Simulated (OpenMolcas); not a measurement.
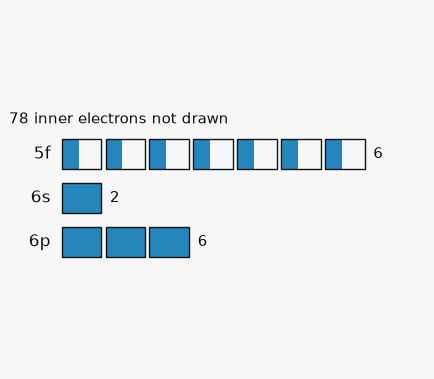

Figure 1. The outer shells of the leading configuration of the lowest level: a box for each of the 2l + 1 orbitals, shaded by the share of the shell that is filled, with the electron count at the right.

# Run report: Cm⁴⁺, multiconfigurational calculation (part 1 of 2)

System: Cm⁴⁺, among 3 point charges of −1 e at 2.47 Å, trigonal planar (D3h), whose field is part of the energies.
Method: state-averaged CASSCF, active space 6 electrons in the shell 5f, basis ANO-RCC-VDZP, DKH2 scalar Hamiltonian, spin-orbit coupling by RASSI with atomic mean-field integrals (OpenMolcas).

**The input**
```
&GATEWAY
Coord
1

Cm 0.0 0.0 0.0
Basis=ANO-RCC-VDZP
Group=NoSym
NoMove
AngMom=0.0 0.0 0.0
AMFI
XField
3 Angstrom 0
2.470000 0.000000 0.000000 -1.000000
-1.235000 2.139083 0.000000 -1.000000
-1.235000 -2.139083 0.000000 -1.000000
&SEWARD
&RASSCF
FileOrb=start.orb
Symmetry=1
Spin=7
nActEl=6 0 0
Inactive=43
Ras2=7
CIRoot=7 7 1
SDav=7
CIMx=300
Iter=120 100
PrWF=0.3
OrbListing=Nothing
MaxOrb=0
>>> COPY $Project.JobIph JOB001
&RASSCF
FileOrb=start.orb
Symmetry=1
Spin=5
nActEl=6 0 0
Inactive=43
Ras2=7
CIRoot=140 140 1
SDav=140
CIMx=300
Iter=120 100
PrWF=0.3
OrbListing=Nothing
MaxOrb=0
CIOnly
>>> COPY $Project.JobIph JOB002
&RASSCF
FileOrb=start.orb
Symmetry=1
Spin=3
nActEl=6 0 0
Inactive=43
Ras2=7
CIRoot=162 162 1
SDav=588
CIMx=300
Iter=120 100
PrWF=0.3
OrbListing=Nothing
MaxOrb=0
CIOnly
>>> COPY $Project.JobIph JOB003
&RASSCF
FileOrb=start.orb
Symmetry=1
Spin=1
nActEl=6 0 0
Inactive=43
Ras2=7
CIRoot=162 162 1
SDav=490
CIMx=300
Iter=120 100
PrWF=0.3
OrbListing=Nothing
MaxOrb=0
CIOnly
>>> COPY $Project.JobIph JOB004
&RASSI
NrOfJobIphs=3 7 88 74
1 2 3 4 5 6 7
1 2 3 4 5 6 7 8 9 10 11 12 13 14 15 16 17 18 19 20 21 22 23 24 25 26 27
28 29 30 31 32 33 34 35 36 37 38 39 40 41 42 43 44 45 46 47 48 49 50 51
52 53 54 55 56 57 58 59 60 61 62 63 64 65 66 67 68 69 70 71 72 73 74 75
76 77 78 79 80 81 82 83 84 85 86 87 88
1 2 3 4 5 6 7 8 9 10 11 12 13 14 15 16 17 18 19 20 21 22 23 24 25 26 27
28 29 30 31 32 33 34 35 36 37 38 39 40 41 42 43 44 45 46 47 48 49 50 51
52 53 54 55 56 57 58 59 60 61 62 63 64 65 66 67 68 69 70 71 72 73 74
IphNames
JOB001
JOB002
JOB003
EJob
SpinOrbit
DIPRint=1.0
SOCoupling=1000.0
Subsets=2
Property=9
'ANGMOM' 1 'ANGMOM' 2 'ANGMOM' 3 'MLTPL  1' 1 'MLTPL  1' 2 'MLTPL  1' 3
'AMFI' 1 'AMFI' 2 'AMFI' 3
SOProperty=3
'ANGMOM' 1 'ANGMOM' 2 'ANGMOM' 3
```

The file start.orb holds starting orbitals from an earlier step. A driver script formed the levels outside the program, from RASSI's spin-orbit matrix and the active-space energies, averaged over the components of each term or state.

Hardware: 1 thread of Arm Neoverse V2, 24 GiB of memory available, shared host.

Launched with:
```bash
OMP_NUM_THREADS=1 MOLCAS_MEM=2252 MOLCAS_PROJECT=a pymolcas a.inp > a.log  # once for each step of the input, in one work folder
```

**Output (extracts)**
```
--- SEWARD ---
Basis set label: CM.ANO-RCC...8S7P5D3F1G.

      Electronic valence basis set:
      ------------------
      Associated Effective Charge  96.000000 au
      Associated Actual Charge     96.000000 au
      Nuclear Model: Point charge

      Shell  nPrim  nBasis  Cartesian Spherical Contaminant
         s      26       8        X
         p      23       7        X
         d      17       5                 X
         f      13       3                 X
         g       5       1                 X
                  Relativistic Douglas-Kroll-Hess integrals:
                    - DKH order of Hamiltonian: 2
                    - DKH order of Properties : 0
                  Atomic mean-field integrals
--- RASSCF ---
Wave function specifications:
      -----------------------------

      Number of closed shell electrons          86
      Number of electrons in active shells       6
      Max number of holes in RAS1 space          0
      Max nr of electrons in RAS3 space          0
      Number of inactive orbitals               43
      Number of active orbitals                  7
      Number of secondary orbitals              34
      Spin quantum number                      3.0
      State symmetry                             1
Orbital specifications:
      -----------------------

      Symmetry species                           1
                                                 a
      Frozen orbitals                            0
      Inactive orbitals                         43
      Active orbitals                            7
      RAS1 orbitals                              0
      RAS2 orbitals                              7
      RAS3 orbitals                              0
      Secondary orbitals                        34
      Deleted orbitals                           0
      Number of basis functions                 84
      Number of CSFs                             7
      Number of root(s) required                 7
      Iter CI   SX   CI       RASSCF       Energy    max ROT     max BLB   max BLB  Level Ln srch  Step   QN
          iter iter root      energy       change     param      element    value   shift minimum  type update
 Nr of preliminary CI iterations:   1
      Total energies have been shifted. Add               -31000.00 au
        1   1    8    0  -190.85808894    0.00E+00  -1.05E-01*  40  51 1  4.09E-01*  0.00   0.00    SX    NO
        2   1    7    0  -191.03770772   -1.80E-01*  5.70E-02   38  67 1  1.62E-01*  0.13   0.00    SX    NO
        3   1    7    0  -191.06533793   -2.76E-02*  3.43E-02   37  66 1 -8.08E-02*  0.00   0.00    SX    NO
        4   1    7    0  -191.07285773   -7.52E-03*  2.34E-02   38  67 1  5.32E-02*  0.07   0.00    SX    NO
        5   1    7    0  -191.07631203   -3.45E-03*  8.84E-03   37  66 1 -3.49E-02*  0.01   0.61    QN   YES
        6   1    5    0  -191.07881022   -2.50E-03*  2.72E-04   37  66 1 -1.41E-03*  0.03   1.03    QN   YES
        7   1    5    0  -191.07881315   -2.93E-06* -4.89E-05   41  63 1  6.05E-05   0.03   1.01    QN   YES
        8   1    4    0  -191.07881316   -6.64E-09   1.63E-05   42  59 1 -1.87E-05   0.03   1.03    QN   YES
      Convergence after  8 iterations
        9   1    4    0  -191.07881316   -7.13E-10   1.63E-05   27  72 1 -2.75E-06   0.03   1.03    QN   YES
      Natural orbitals and occupation numbers for root  1
      sym 1:  -0.000000   1.000000   1.000000   1.000000   1.000000   1.000000   1.000000
      Natural orbitals and occupation numbers for root  2
      sym 1:   0.000000   1.000000   1.000000   1.000000   1.000000   1.000000   1.000000
      Natural orbitals and occupation numbers for root  3
      sym 1:   1.000000   1.000000   1.000000   1.000000   1.000000   0.000000   1.000000
::    RASSCF root number  1 Total energy: -31191.08407547
::    RASSCF root number  2 Total energy: -31191.08378794
::    RASSCF root number  3 Total energy: -31191.07839768
::    RASSCF root number  4 Total energy: -31191.07839768
::    RASSCF root number  5 Total energy: -31191.07596627
::    RASSCF root number  6 Total energy: -31191.07596627
::    RASSCF root number  7 Total energy: -31191.07510078
--- RASSCF ---
Wave function specifications:
      -----------------------------

      Number of closed shell electrons          86
      Number of electrons in active shells       6
      Max number of holes in RAS1 space          0
      Max nr of electrons in RAS3 space          0
      Number of inactive orbitals               43
      Number of active orbitals                  7
      Number of secondary orbitals              34
      Spin quantum number                      2.0
      State symmetry                             1
Orbital specifications:
      -----------------------

      Symmetry species                           1
                                                 a
      Frozen orbitals                            0
      Inactive orbitals                         43
      Active orbitals                            7
      RAS1 orbitals                              0
      RAS2 orbitals                              7
      RAS3 orbitals                              0
      Secondary orbitals                        34
      Deleted orbitals                           0
      Number of basis functions                 84
      Number of CSFs                           140
      Number of root(s) required               140
      Iter CI   SX   CI       RASSCF       Energy    max ROT     max BLB   max BLB  Level Ln srch  Step   QN
          iter iter root      energy       change     param      element    value   shift minimum  type update
 Nr of preliminary CI iterations:   1
        1   1    0    0-31190.90159903    0.00E+00   0.00E+00   47  72 1 -1.25E-02*  0.00   0.00    SX    NO
      Natural orbitals and occupation numbers for root  1
      sym 1:   0.744151   0.923060   0.902638   0.921391   0.902050   0.836668   0.770041
      Natural orbitals and occupation numbers for root  2
      sym 1:   0.744135   0.836675   0.901260   0.921086   0.903417   0.923359   0.770069
      Natural orbitals and occupation numbers for root  3
      sym 1:   0.912403   0.785600   0.807006   0.774435   0.878143   0.914979   0.927436
::    RASSCF root number  1 Total energy: -31190.98794612
::    RASSCF root number  2 Total energy: -31190.98794612
::    RASSCF root number  3 Total energy: -31190.98737942
::    RASSCF root number  4 Total energy: -31190.98737942
::    RASSCF root number  5 Total energy: -31190.98684553
::    RASSCF root number  6 Total energy: -31190.97716228
::    RASSCF root number  7 Total energy: -31190.97716228
::    RASSCF root number  8 Total energy: -31190.97715703
::    RASSCF root number  9 Total energy: -31190.97708973
::    RASSCF root number 10 Total energy: -31190.97708973
::    RASSCF root number 11 Total energy: -31190.97702677
::    RASSCF root number 12 Total energy: -31190.97698654
::    RASSCF root number 13 Total energy: -31190.97698654
::    RASSCF root number 14 Total energy: -31190.97694455
::    RASSCF root number 15 Total energy: -31190.97692666
::    RASSCF root number 16 Total energy: -31190.97692665
::    RASSCF root number 17 Total energy: -31190.97676771
::    RASSCF root number 18 Total energy: -31190.97674750
::    RASSCF root number 19 Total energy: -31190.97605068
::    RASSCF root number 20 Total energy: -31190.97605068
::    RASSCF root number 21 Total energy: -31190.97461123
::    RASSCF root number 22 Total energy: -31190.97461123
::    RASSCF root number 23 Total energy: -31190.97370006
::    RASSCF root number 24 Total energy: -31190.97370006
::    RASSCF root number 25 Total energy: -31190.97181685
::    RASSCF root number 26 Total energy: -31190.97175426
::    RASSCF root number 27 Total energy: -31190.97046136
::    RASSCF root number 28 Total energy: -31190.97046136
::    RASSCF root number 29 Total energy: -31190.96986441
::    RASSCF root number 30 Total energy: -31190.96986441
--- RASSCF ---
Wave function specifications:
      -----------------------------

      Number of closed shell electrons          86
      Number of electrons in active shells       6
      Max number of holes in RAS1 space          0
      Max nr of electrons in RAS3 space          0
      Number of inactive orbitals               43
      Number of active orbitals                  7
      Number of secondary orbitals              34
      Spin quantum number                      1.0
      State symmetry                             1
Orbital specifications:
      -----------------------

      Symmetry species                           1
                                                 a
      Frozen orbitals                            0
      Inactive orbitals                         43
      Active orbitals                            7
      RAS1 orbitals                              0
      RAS2 orbitals                              7
      RAS3 orbitals                              0
      Secondary orbitals                        34
      Deleted orbitals                           0
      Number of basis functions                 84
      Number of CSFs                           588
      Number of root(s) required               162
      Iter CI   SX   CI       RASSCF       Energy    max ROT     max BLB   max BLB  Level Ln srch  Step   QN
          iter iter root      energy       change     param      element    value   shift minimum  type update
 Nr of preliminary CI iterations:   1
        1   1    0    0-31190.89241297    0.00E+00   0.00E+00   47  72 1 -1.53E-02*  0.00   0.00    SX    NO
      Natural orbitals and occupation numbers for root  1
      sym 1:   0.658696   0.848758   1.081718   0.717309   1.081718   0.848758   0.763042
      Natural orbitals and occupation numbers for root  2
      sym 1:   0.645053   1.132847   0.854737   0.619468   0.980271   0.993344   0.774280
      Natural orbitals and occupation numbers for root  3
      sym 1:   0.644666   0.861583   1.132940   0.617027   0.979866   0.988940   0.774978
::    RASSCF root number  1 Total energy: -31190.91170331
::    RASSCF root number  2 Total energy: -31190.91166301
::    RASSCF root number  3 Total energy: -31190.91166301
::    RASSCF root number  4 Total energy: -31190.91154294
::    RASSCF root number  5 Total energy: -31190.91154294
::    RASSCF root number  6 Total energy: -31190.91140448
::    RASSCF root number  7 Total energy: -31190.91134144
::    RASSCF root number  8 Total energy: -31190.91119731
::    RASSCF root number  9 Total energy: -31190.91111835
::    RASSCF root number 10 Total energy: -31190.91111835
::    RASSCF root number 11 Total energy: -31190.91095325
::    RASSCF root number 12 Total energy: -31190.91095325
::    RASSCF root number 13 Total energy: -31190.91051351
::    RASSCF root number 14 Total energy: -31190.91051351
::    RASSCF root number 15 Total energy: -31190.90993401
::    RASSCF root number 16 Total energy: -31190.90992988
::    RASSCF root number 17 Total energy: -31190.90920160
::    RASSCF root number 18 Total energy: -31190.90920160
::    RASSCF root number 19 Total energy: -31190.90832512
::    RASSCF root number 20 Total energy: -31190.90832512
::    RASSCF root number 21 Total energy: -31190.90733135
::    RASSCF root number 22 Total energy: -31190.90733111
::    RASSCF root number 23 Total energy: -31190.90629824
::    RASSCF root number 24 Total energy: -31190.90629824
::    RASSCF root number 25 Total energy: -31190.90569481
::    RASSCF root number 26 Total energy: -31190.90569481
::    RASSCF root number 27 Total energy: -31190.90568840
::    RASSCF root number 28 Total energy: -31190.90568840
::    RASSCF root number 29 Total energy: -31190.90567306
::    RASSCF root number 30 Total energy: -31190.90561981
--- RASSCF ---
Wave function specifications:
      -----------------------------

      Number of closed shell electrons          86
      Number of electrons in active shells       6
      Max number of holes in RAS1 space          0
      Max nr of electrons in RAS3 space          0
      Number of inactive orbitals               43
      Number of active orbitals                  7
      Number of secondary orbitals              34
      Spin quantum number                      0.0
      State symmetry                             1
Orbital specifications:
      -----------------------

      Symmetry species                           1
                                                 a
      Frozen orbitals                            0
      Inactive orbitals                         43
      Active orbitals                            7
      RAS1 orbitals                              0
      RAS2 orbitals                              7
      RAS3 orbitals                              0
      Secondary orbitals                        34
      Deleted orbitals                           0
      Number of basis functions                 84
      Number of CSFs                           490
      Number of root(s) required               162
      Iter CI   SX   CI       RASSCF       Energy    max ROT     max BLB   max BLB  Level Ln srch  Step   QN
          iter iter root      energy       change     param      element    value   shift minimum  type update
 Nr of preliminary CI iterations:   1
        1   1    0    0-31190.84999665    0.00E+00   0.00E+00   47  72 1 -1.78E-02*  0.00   0.00    SX    NO
      Natural orbitals and occupation numbers for root  1
      sym 1:   0.530254   1.075107   0.783710   1.077695   0.783711   1.075107   0.674416
      Natural orbitals and occupation numbers for root  2
      sym 1:   0.416037   0.796614   0.991204   1.108617   1.067621   0.990239   0.629668
      Natural orbitals and occupation numbers for root  3
      sym 1:   0.461511   1.045381   0.988883   1.120021   0.831641   1.001076   0.551488
::    RASSCF root number  1 Total energy: -31190.87894802
::    RASSCF root number  2 Total energy: -31190.87888055
::    RASSCF root number  3 Total energy: -31190.87888055
::    RASSCF root number  4 Total energy: -31190.87868515
::    RASSCF root number  5 Total energy: -31190.87868515
::    RASSCF root number  6 Total energy: -31190.87846276
::    RASSCF root number  7 Total energy: -31190.87819760
::    RASSCF root number  8 Total energy: -31190.87785916
::    RASSCF root number  9 Total energy: -31190.87785916
::    RASSCF root number 10 Total energy: -31190.87731710
::    RASSCF root number 11 Total energy: -31190.87731710
::    RASSCF root number 12 Total energy: -31190.87691363
::    RASSCF root number 13 Total energy: -31190.87668199
::    RASSCF root number 14 Total energy: -31190.87667514
::    RASSCF root number 15 Total energy: -31190.87596622
::    RASSCF root number 16 Total energy: -31190.87596622
::    RASSCF root number 17 Total energy: -31190.87520411
::    RASSCF root number 18 Total energy: -31190.87520411
::    RASSCF root number 19 Total energy: -31190.87441637
::    RASSCF root number 20 Total energy: -31190.87441608
::    RASSCF root number 21 Total energy: -31190.87361097
::    RASSCF root number 22 Total energy: -31190.87361097
::    RASSCF root number 23 Total energy: -31190.87275689
::    RASSCF root number 24 Total energy: -31190.87275689
::    RASSCF root number 25 Total energy: -31190.87177411
::    RASSCF root number 26 Total energy: -31190.87177408
::    RASSCF root number 27 Total energy: -31190.87110159
::    RASSCF root number 28 Total energy: -31190.87109792
::    RASSCF root number 29 Total energy: -31190.87109792
::    RASSCF root number 30 Total energy: -31190.87108816
```

(Continued in part 2.) Outcome of the run: converged.

The OpenMolcas run behind this took 97 s of wall time on one thread of Arm Neoverse V2. The machine was shared, so the time is rough.
